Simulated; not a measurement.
# CH7BN2: one molecule under many settings, part 2 of 2

Gaussian basis; the settings change from run to run.

**7. B97/def2-TZVPP**

Set apart from the defaults: charge +1, multiplicity 2, restricted open-shell orbitals, atoms shaken by 0.03 Å, high accuracy.

in.yaml

```yaml
crystal:
  periodic: [false, false, false]
  atoms:
    - {symbol: C, position_ang: [-0.739964, 1.145061, -0.187519]}
    - {symbol: B, position_ang: [0.070729, -0.240981, -0.009575]}
    - {symbol: N, position_ang: [0.098064, -0.783415, 1.308944]}
    - {symbol: N, position_ang: [0.743676, -0.835380, -1.053184]}
    - {symbol: H, position_ang: [-1.113121, 1.289365, -1.146361]}
    - {symbol: H, position_ang: [-1.566551, 1.245673, 0.558456]}
    - {symbol: H, position_ang: [-0.058046, 2.043023, -0.001573]}
    - {symbol: H, position_ang: [0.691290, -1.580292, 1.538266]}
    - {symbol: H, position_ang: [-0.331438, -0.386692, 2.071435]}
    - {symbol: H, position_ang: [0.729666, -0.366741, -1.981600]}
    - {symbol: H, position_ang: [1.294616, -1.681535, -1.040112]}
basis:
  gaussian: {orbitals: def2-TZVPP}
total_charge: 1
magnetization: {spin_polarized: false, initial_magnetization: 1}
hamiltonian: {xc: {name: B97}}
accuracy: high
output: {forces: true}
```

On the command line:

```sh
> dft run in.yaml --threads 2 --pin off --events-out ev --progress --plain --max-ram 22528MiB --backend cpu
```

Output, cut to the lines that bear on the results:

```text
Functional definition: B97
  name "B97"
  cite "Becke, J. Chem. Phys. 107, 8554 (1997) doi:10.1063/1.475007"
[...]
      + integral(e_c_pw_opposite_spin*poly(b97_u_opposite, cos0, cos1, cos2))
3990 factors; integrals over basis functions are off by at most 5.5e-8 eV
[...]
mean field -4801.43373106 eV, -176.4494350876 hartree, gradient 8.6e-8 eV, S^2 0.750000; 2 other end points of the search recorded, 0 dependent functions left out
[...]
reference -4801.43373343 eV, -176.4494351748 hartree; 16, 15 occupied and 206, 207 virtual orbitals, 3990 factors
Total energy: -4801.43373343 eV, -176.4494351748 hartree
Atom 0 at    -0.739964     1.145061    -0.187519 Å, force     1.438055     0.120862     2.413731 eV/Å
Atom 1 at     0.070729    -0.240981    -0.009575 Å, force    -2.136733     3.116467     0.803862 eV/Å
Atom 2 at     0.098064    -0.783415     1.308944 Å, force     2.217931    -2.284984    -1.931481 eV/Å
Atom 3 at     0.743676    -0.835380    -1.053184 Å, force     0.877848    -0.314258    -1.963026 eV/Å
Atom 4 at    -1.113121     1.289365    -1.146361 Å, force    -0.890733     0.192318    -1.830162 eV/Å
Atom 5 at    -1.566551     1.245673     0.558456 Å, force     0.492632    -0.111371    -0.603589 eV/Å
Atom 6 at    -0.058046     2.043023    -0.001573 Å, force    -0.614946    -1.107141    -0.098458 eV/Å
Atom 7 at     0.691290    -1.580292     1.538266 Å, force    -0.149923    -0.008425     0.225533 eV/Å
Atom 8 at    -0.331438    -0.386692     2.071435 Å, force    -1.402499     1.230664     2.174711 eV/Å
Atom 9 at     0.729666    -0.366741    -1.981600 Å, force     0.098165    -0.567192     0.830250 eV/Å
Atom 10 at     1.294616    -1.681535    -1.040112 Å, force     0.070204    -0.266940    -0.021372 eV/Å
Dipole moment:     0.400577    -0.588835     0.137328 e Å
```

It took 49 s on 2 threads of AMD EPYC 7R13, shared host; peak memory 1.9 GiB.

Largest force 3.863 eV/Å.

**8. B97M-V/def2-TZVPP**

This run has relativity set to none.

in.yaml

```yaml
crystal:
  periodic: [false, false, false]
  atoms:
    - {symbol: C, position_ang: [-0.697561, 1.164635, -0.169785]}
    - {symbol: B, position_ang: [0.096750, -0.189534, 0.023958]}
    - {symbol: N, position_ang: [0.158876, -0.791874, 1.303728]}
    - {symbol: N, position_ang: [0.762532, -0.778348, -1.078123]}
    - {symbol: H, position_ang: [-1.103049, 1.271739, -1.179475]}
    - {symbol: H, position_ang: [-1.529909, 1.266586, 0.531722]}
    - {symbol: H, position_ang: [-0.033850, 2.019921, -0.001748]}
    - {symbol: H, position_ang: [0.670155, -1.631087, 1.510919]}
    - {symbol: H, position_ang: [-0.304845, -0.397736, 2.100710]}
    - {symbol: H, position_ang: [0.733210, -0.374589, -1.995558]}
    - {symbol: H, position_ang: [1.312993, -1.616713, -1.025747]}
basis:
  gaussian: {orbitals: def2-TZVPP}
hamiltonian: {xc: {name: B97M-V}, pseudopotentials: {relativity: none}}
output: {forces: true}
```

Launched as before.

Output, cut to the lines that bear on the results:

```text
Functional definition: B97M-V
  name "B97M-V"
  cite "Mardirossian & Head-Gordon, J. Chem. Phys. 142, 074111 (2015) doi:10.1063/1.4907719"
  cite "Becke, J. Chem. Phys. 107, 8554 (1997) doi:10.1063/1.475007"
  cite "Vydrov & Van Voorhis, J. Chem. Phys. 133, 244103 (2010) doi:10.1063/1.3521275"
  # Of w^i u^j: cxij and so on, Table III.
[...]
  gx(w, u) = cx00 + cx01*u + cx02*u^2 + (cx10 + cx11*u)*w
  gss(w, u) = css00 + css02*u^2 + css10*w + (css32*w^3 + css42*w^4)*u^2
  gos(w, u) = cos00 + cos01*u + cos03*u^3 + cos10*w + cos32*w^3*u^2
[...]
      + integral(e_c_pw_mod_opposite_spin*gos(b97_w_opposite, b97_u_opposite)) + vv10(b, c)
1072 factors; their error is unknown
[...]
mean field -4812.07362202 eV, -176.8404438687 hartree, gradient 7.3e-5 eV, S^2 0.000000; 0 other end points of the search recorded, 0 dependent functions left out
[...]
Atom 1 at     0.096750    -0.189534     0.023958 Å, force    -0.042655     0.072063    -0.010536 eV/Å
Atom 2 at     0.158876    -0.791874     1.303728 Å, force    -0.010343    -0.036905     0.118253 eV/Å
Atom 3 at     0.762532    -0.778348    -1.078123 Å, force     0.047306    -0.035872    -0.109339 eV/Å
Atom 4 at    -1.103049     1.271739    -1.179475 Å, force     0.075477    -0.002438     0.190908 eV/Å
Atom 5 at    -1.529909     1.266586     0.531722 Å, force     0.156124    -0.001612    -0.133000 eV/Å
Atom 6 at    -0.033850     2.019921    -0.001748 Å, force    -0.146205    -0.143331    -0.036901 eV/Å
Atom 7 at     0.670155    -1.631087     1.510919 Å, force    -0.129400     0.203044    -0.008217 eV/Å
Atom 8 at    -0.304845    -0.397736     2.100710 Å, force     0.133560    -0.137852    -0.173074 eV/Å
Atom 9 at     0.733210    -0.374589    -1.995558 Å, force     0.035368    -0.139992     0.214399 eV/Å
Atom 10 at     1.312993    -1.616713    -1.025747 Å, force    -0.118238     0.203340    -0.052195 eV/Å
Dipole moment:     0.127902    -0.180858     0.031369 e Å
```

It took 7.5 s on 2 threads of AMD EPYC 7R13, shared host.

Largest force 0.258 eV/Å, dipole 1.07 D.

**9. r2SCAN50/cc-pVTZ-DK**

Options: charge +1, multiplicity 2, finite nuclei, D3(BJ) with three-body dispersion.

in.yaml, as its differences from that of step 8:

```diff
@@ -15,4 +15,5 @@
 basis:
-  gaussian: {orbitals: def2-TZVPP}
-hamiltonian: {xc: {name: B97M-V}, pseudopotentials: {relativity: none}}
-output: {forces: true}
+  gaussian: {orbitals: cc-pVTZ-DK, nuclear_model: gaussian}
+total_charge: 1
+magnetization: {spin_polarized: true, initial_magnetization: 1}
+hamiltonian: {xc: {name: r2SCAN50}, dispersion: d3bjatm}
```

Launched as before.

Output, cut to the lines that bear on the results:

```text
Functional definition: r2SCAN50
  name "r2SCAN50"
  cite "Bursch, Neugebauer, Ehlert & Grimme, J. Chem. Phys. 156, 134105 (2022) doi:10.1063/5.0086040"
  cite "Furness, Kaplan, Ning, Perdew & Sun, J. Phys. Chem. Lett. 11, 8208 (2020) doi:10.1021/acs.jpclett.0c02405"
  cite "Furness, Kaplan, Ning, Perdew & Sun, J. Phys. Chem. Lett. 11, 9248 (2020) doi:10.1021/acs.jpclett.0c03077"
  parent r2scan
[...]
1267 factors; their error is unknown
[...]
mean field -4801.45058630 eV, -176.4500545065 hartree, gradient 4.4e-5 eV, S^2 0.813989; 2 other end points of the search recorded, 0 dependent functions left out
reference -4801.45059343 eV, -176.4500547685 hartree; 16, 15 occupied and 202, 203 virtual orbitals, 1267 factors
Total energy: -4801.51034524 eV, -176.4522506071 hartree
Relativity: scalar
```

Wall time 10 s (2 threads of AMD EPYC 7R13, shared host); peak memory 0.68 GiB.

⟨S²⟩ 0.814.

**10. RPA/6-31G**

Set apart from the defaults: coordinates scaled by 0.92, a point charge of 1.00 e beside it.

in.yaml

```yaml
crystal:
  periodic: [false, false, false]
  atoms:
    - {symbol: C, position_ang: [-0.641757, 1.071464, -0.156202]}
    - {symbol: B, position_ang: [0.089010, -0.174371, 0.022041]}
    - {symbol: N, position_ang: [0.146165, -0.728524, 1.199429]}
    - {symbol: N, position_ang: [0.701529, -0.716080, -0.991873]}
    - {symbol: H, position_ang: [-1.014805, 1.170000, -1.085117]}
    - {symbol: H, position_ang: [-1.407516, 1.165259, 0.489184]}
    - {symbol: H, position_ang: [-0.031142, 1.858328, -0.001608]}
    - {symbol: H, position_ang: [0.616543, -1.500600, 1.390046]}
    - {symbol: H, position_ang: [-0.280457, -0.365917, 1.932653]}
    - {symbol: H, position_ang: [0.674553, -0.344622, -1.835913]}
    - {symbol: H, position_ang: [1.207953, -1.487376, -0.943687]}
basis:
  gaussian: {orbitals: 6-31G, point_charges: [{charge: 1.00, position_ang: [4.723, 0.741, -0.552]}]}
hamiltonian: {xc: {name: PBE}}
correlation: {method: rpa}
```

Same command.

Output, cut to the lines that bear on the results:

```text
Functional definition: PBE
  name "PBE"
  cite "Perdew, Burke & Ernzerhof, Phys. Rev. Lett. 77, 3865 (1996) doi:10.1103/PhysRevLett.77.3865"
  parent pbe
[...]
741 factors; integrals over basis functions are off by at most 1.8e-4 eV
[...]
mean field -4799.87857248 eV, -176.3922840642 hartree, gradient 3.7e-6 eV, S^2 0.000000; 0 other end points of the search recorded, 0 dependent functions left out
4 core orbitals not correlated: weight in the atoms' cores, before any rotation towards them, 1.000 or more for the frozen orbitals, at most 0.000 for the correlated occupied ones
reference -4774.94763982 eV, -175.4760891877 hartree; 12, 12 occupied and 34, 34 virtual orbitals, 741 factors
Total energy: -4789.92564123 eV, -176.0265205869 hartree
```

Wall time 1.2 s (2 threads of AMD EPYC 7R13, shared host).

**11. The runs in one table**

```tsv
level	charge	multiplicity	geometry	functions	energy (eV)	time
B2GP-PLYP/6-31++G**	0	1	scaled	118	-4793.949	2.8 s
r2SCAN/6-31++G**	0	1	relaxed	118	-4807.708	2.7 s
r2SCAN/ANO-RCC-VTZP	1	2	scaled	218	-4800.294	25 s
B2GP-PLYP/aug-cc-pVDZ	0	1	relaxed	155	-4806.720	4.2 s
wB97X/def2-TZVP	1	2	shaken	166	-4801.132	12 s
B97/def2-TZVPP	1	2	shaken	222	-4801.434	49 s
B97M-V/def2-TZVPP	0	1	relaxed	222	-4812.074	7.5 s
r2SCAN50/cc-pVTZ-DK	1	2	relaxed	218	-4801.510	10 s
RPA/6-31G	0	1	scaled, point charge	50	-4789.926	1.2 s
```

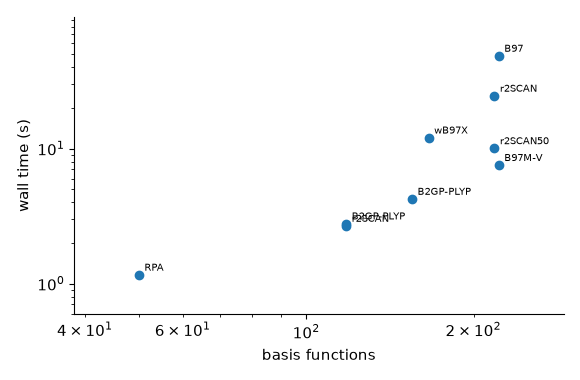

Wall time against the number of basis functions (shared host).

**12. What came out**

What follows sums up all 2 parts.

| quantity | value |
| --- | --- |
| runs | 9 |
| quickest | RPA/6-31G, 1.2 s |
| slowest | B97/def2-TZVPP, 49 s |
| spread of total energies, same state and geometry | 5.4 eV |
| dipole, same state and geometry | 1.07 to 1.07 D |

What this shows: B97/def2-TZVPP took 42 times as long as RPA/6-31G. The jobs differ in tasks and options as well as level. The totals spread over 5 eV; they can't be compared across methods or bases. At the PBE0-D4/def2-TZVP geometry and in the same state, runs without warnings or point charges leave forces up to 0.26 eV/Å (B97M-V/def2-TZVPP).
